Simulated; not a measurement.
```xyz
4
Lattice="4.0831 0.0000 0.0000 0.0000 4.0831 0.0000 0.0000 0.0000 4.0831" Properties=species:S:1:pos:R:3 pbc="T T T"
Au    2.0415    0.0000    2.0415
Au    0.0000    0.0000    0.0000
Au    0.0000    2.0415    2.0415
Au    2.0415    2.0415    0.0000
```

Space group Fm-3m; computed without spin polarisation.

Level of theory: DFT, PBEsol, PAW with the program's default frozen-core files, scalar-relativistic; relaxation of cell and atoms.

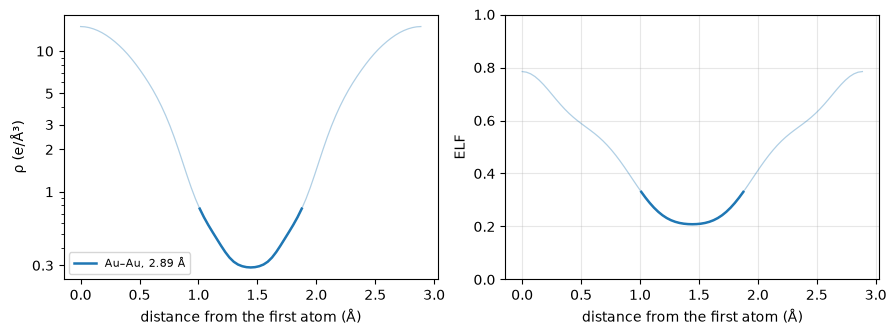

Au. Valence pseudo-density and ELF along straight lines between neighbouring atoms. Thin, pale parts lie inside the atomic spheres.

In a PAW calculation such maps are meaningful between the atoms, not at the nuclei.

What can be read from the curves?

Au–Au (2.89 Å): ρ is about 0.29 e/Å³ halfway; the ELF is about 0.20 at the midpoint; no shared electron pair shows on this line.

A run of the PBEsol relaxation behind this took 6.5 s of wall time on one thread of Arm Neoverse V1, with a peak memory of 0.29 GiB. The host was shared, and the program was a development build.
